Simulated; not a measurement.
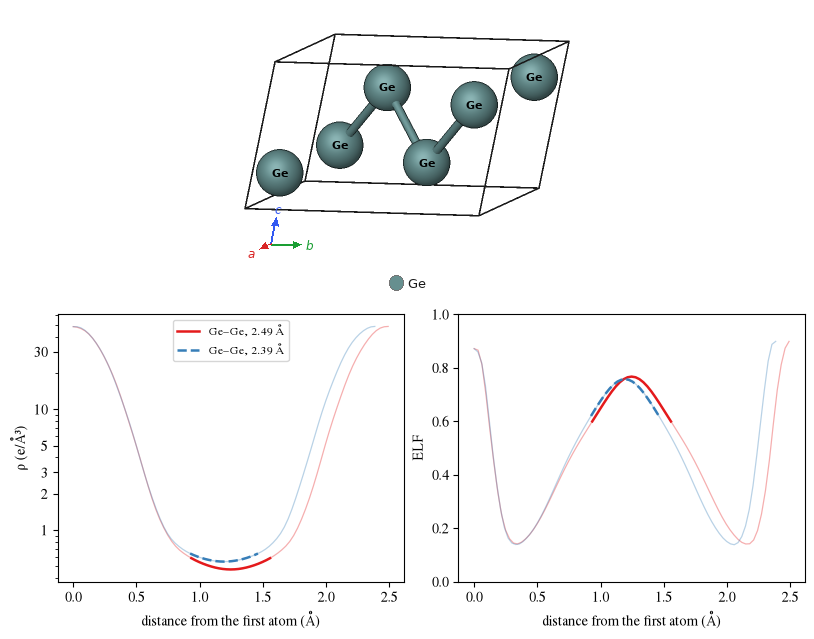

Ge. Valence pseudo-density and ELF along straight lines between neighbouring atoms. Thin, pale parts lie inside the atomic spheres. The structure is drawn too.

Space group C2/c; changed on purpose from its base cell (mode 4 frozen in at -0.049 Å, strain +e along z and -e/2 along x and y +0.0700); not relaxed (largest force 1.0 eV/Å); PAW files of the earlier set (soft_1).

Level of theory: DFT LDA, scalar-relativistic, plane waves, PAW.

Core electrons are frozen (PAW), and the valence fields are smoothed inside the atomic spheres.

> Compare the contacts.

Ge–Ge (2.49 Å): ρ at the midpoint is about 0.47 e/Å³; the ELF peaks at about 0.75 between the atoms.
Ge–Ge (2.39 Å): ρ at the midpoint is about 0.55 e/Å³; the ELF peaks at about 0.75 between the atoms.

The LDA single point behind this (2 atoms in its input) took 13 s of wall time on one thread of AMD EPYC 9R45 (Zen 5), with a peak memory of 0.73 GiB. The host was shared with other jobs. The program was a development build.
